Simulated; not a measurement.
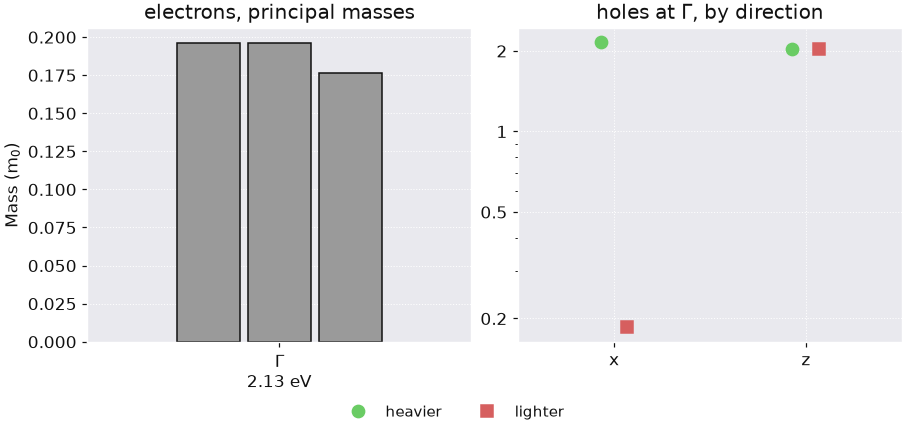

Effective masses at the band extrema of wurtzite GaN, space group P6_3mc, 4 atoms in the cell, in a cell relaxed beforehand (a = 3.152 Å, c = 5.138 Å (hexagonal axes)), in units of the free-electron mass, from finite differences of the levels. Left, the three principal masses of each conduction valley, with its energy above the valence top; right, the masses of the bands that meet at the valence top.

Level of theory: LDA, all-electron LAPW, no spin polarisation, no spin-orbit coupling, 8×8×4 k mesh, fixed occupations.

Q: What are the masses of the lowest valley?

A: It lies at Γ, 2.13 eV above the valence top, with one mass of 0.176 and two of 0.196. Its 1 equivalent valley gives a density-of-states mass N^(2/3) (m1 m2 m3)^(1/3) = 0.189.

Q: How do the hole masses depend on direction?

A: Along x (in the plane) 2.16 and 0.185; along z (along c) 2.03 and 2.03.

Not shown: a further valence band at Γ, 0.053 eV under the top. Spin-orbit coupling would mix bands so close.

LDA, GGA and most meta-GGA functionals understate gaps. Without spin-orbit coupling the bands that meet at the top aren't the heavy and light holes of experiment. An understated gap makes light masses too light.

Time and hardware: the run behind this (4 atoms in its input) took 19 s on one thread of Intel Xeon Platinum 8488C (Sapphire Rapids), with a peak memory of 0.39 GiB. The command was `dft run input.yaml --threads 1 --pin off --max-ram 3072MiB --backend cpu --events-out ev --progress --plain --runs-dir out`. The host was shared, and the program was a development build.
